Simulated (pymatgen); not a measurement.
# CoAs₂ seen with X-rays and with neutrons

CoAs₂ in the monoclinic space group P2₁/c; a = 5.911 Å, b = 5.868 Å, c = 5.959 Å and β = 116.4°. The two patterns below are simulations from the same structure, for Cu Kα radiation (1.5418 Å) and neutrons of 1 Å (without magnetic scattering). The axis Q = 4π sin θ/λ doesn’t depend on the wavelength, so lines of the same planes stand at the same place.

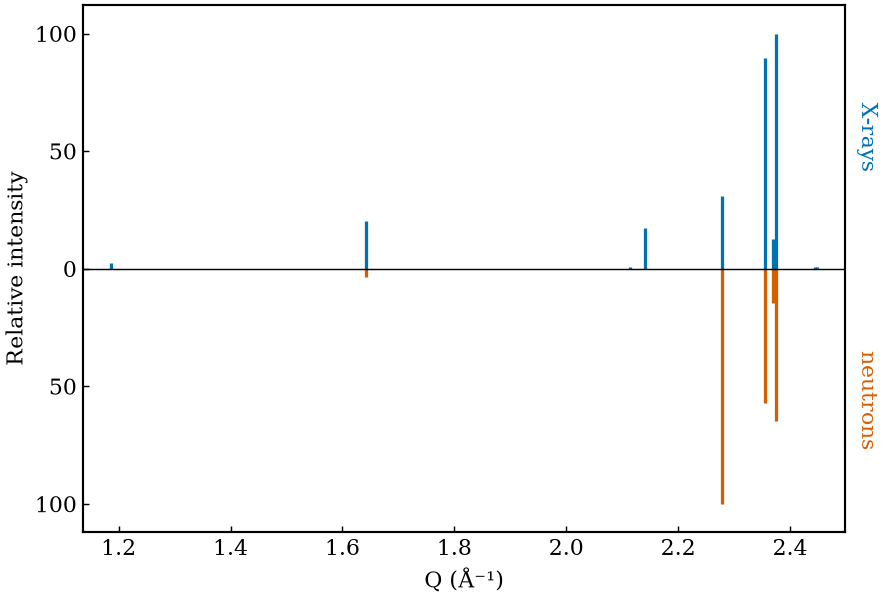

In the range that both cover, (200) (d = 2.646 Å) is the strongest line with X-rays and (111) (d = 2.759 Å) with neutrons. (111) goes from 31 % with X-rays to 100 % with neutrons. (200) goes from 100 % with X-rays to 65 % with neutrons. X-rays scatter from electrons, so As with 33 of them outweighs Co with 27, and the atoms' scattering falls off towards high Q. Neutrons scatter from nuclei, without such a fall-off, and with scattering lengths that have nothing to do with the number of electrons: 6.6 fm for As and 2.5 fm for Co. The X-ray pattern was computed with B factors of 1.1 to 1.6 Å², the neutron pattern with B factors of 1.4 to 1.5 Å². Both patterns are scaled to their strongest line in the range shown; lines under about 1 % are missing.

Measured cost of the runs behind these results (pymatgen, CoAs2), all on 1 thread of Arm Neoverse V2, shared host:

| run | wall time |
| --- | --- |
| X-ray powder pattern | 1.3 s |
| neutron powder pattern | 1.3 s |
